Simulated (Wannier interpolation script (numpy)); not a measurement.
# Spin Hall conductivity of Mo as the cell is strained

Mo in the cubic space group Im3̄m, a = 3.147 Å. The sum runs over 144 × 144 × 144 k-points of a Wannier model, built from a PBE run with spin–orbit coupling in Quantum ESPRESSO on 6 × 6 × 6 points, with Fermi occupations at 300 K. σ^z_xy is the flow along x of spin along z, driven by a field along y. Values are in (ħ/e) S/cm and double in the other common unit, ħ/2e. The other runs stretch or squeeze this cell along z and keep its volume.

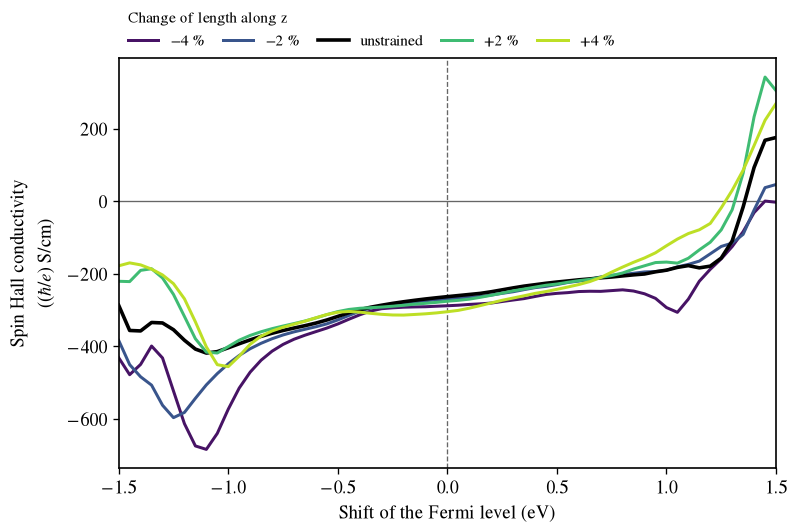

| change of length along z | spin Hall conductivity σ^z_xy at the Fermi level ((ħ/e) S/cm) |
| --- | --- |
| −4 % | −288 |
| −2 % | −270 |
| unstrained | −263 |
| +2 % | −276 |
| +4 % | −304 |

At the Fermi level the spin Hall conductivity σ^z_xy doesn't change in one direction: it is highest, −263 (ħ/e) S/cm, in the unstrained cell and lowest, −304 (ħ/e) S/cm, at +4 %. Each curve has its own Fermi level as zero. The sums over the strained cells run over 114 × 114 × 114 points. What impurities add to the effect isn't part of this sum.

Unless a measurement is named, the values are calculated.

Wall times in the study that this comes from, which may hold more runs than are used here (PBE, spin-orbit, Mo, 1 atom, cutoff 925.2 eV), on shared hosts:

| program | run | k-mesh | hardware | runs | wall time |
| --- | --- | --- | --- | --- | --- |
| Quantum ESPRESSO's pw.x | SCF | 9×9×9 | 4 MPI ranks of Arm Neoverse V1 | 5 | 8.5 to 17 s each |
| Quantum ESPRESSO's pw.x | states at fixed density | 6×6×6 | 4 MPI ranks of Arm Neoverse V1 | 5 | 69 to 70 s each |
| Wannier interpolation script | sums over meshes up to 144×144×144 | 6×6×6 | 4 threads of Arm Neoverse V1 | 1 | 34 s |
| Wannier interpolation script | sums over meshes up to 114×114×114 | 6×6×6 | 4 threads of Arm Neoverse V1 | 4 | 35 to 36 s each |

Each time is that of one step. Some steps read the files of earlier runs, which need not all be listed here.
